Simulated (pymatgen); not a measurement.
# BaNi₂As₂ seen with X-rays and with neutrons

BaNi₂As₂ in the monoclinic space group C2/m, a = 12.444 Å, b = 4.133 Å, c = 4.151 Å and β = 108.9° (computed by DFT). Both patterns were computed from this one structure by kinematic theory, for Cu Kα radiation (1.5418 Å) and neutrons of 1.225 Å (nuclear scattering alone). The axis Q = 4π sin θ/λ doesn’t depend on the wavelength, so lines of the same planes stand at the same place.

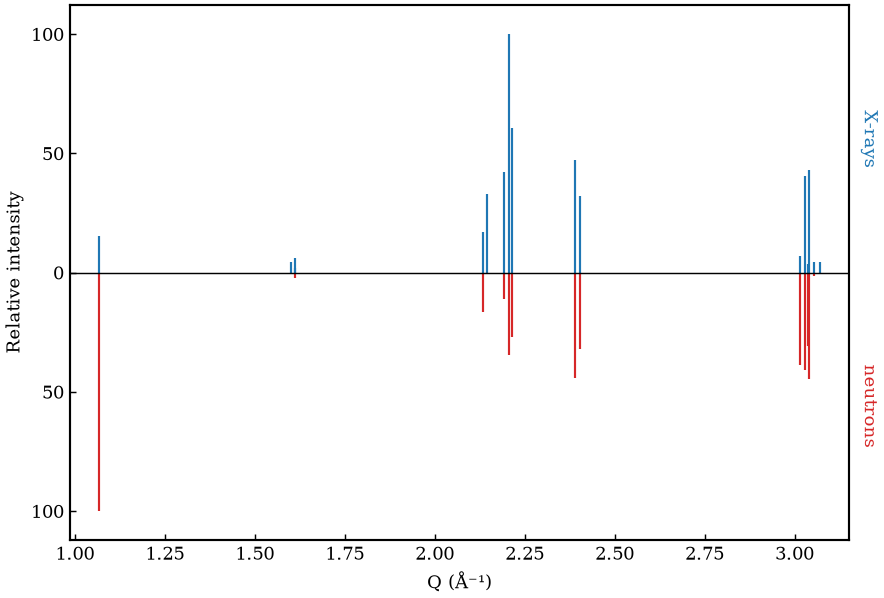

In the range that both cover, (310) (d = 2.846 Å) is the strongest line with X-rays and (200) (d = 5.888 Å) with neutrons. (200) goes from 15 % with X-rays to 100 % with neutrons. (310) goes from 100 % with X-rays to 35 % with neutrons. X-rays scatter from electrons, so Ba with 56 of them outweighs Ni with 28, and the atoms' scattering falls off towards high Q. Neutrons scatter from nuclei, without such a fall-off, and with scattering lengths that have nothing to do with the number of electrons: 5.1 fm for Ba, 6.6 fm for As and 10.3 fm for Ni. Both patterns are scaled to their strongest line in the range shown; lines under about 2 % are missing. The run says nothing on whether this crystal structure is the stable one.

Measured cost of the runs behind these results (pymatgen, BaNi2As2), all on 1 thread of Arm Neoverse V2, shared host:

| run | wall time |
| --- | --- |
| X-ray powder pattern | 1.4 s |
| neutron powder pattern | 1.4 s |
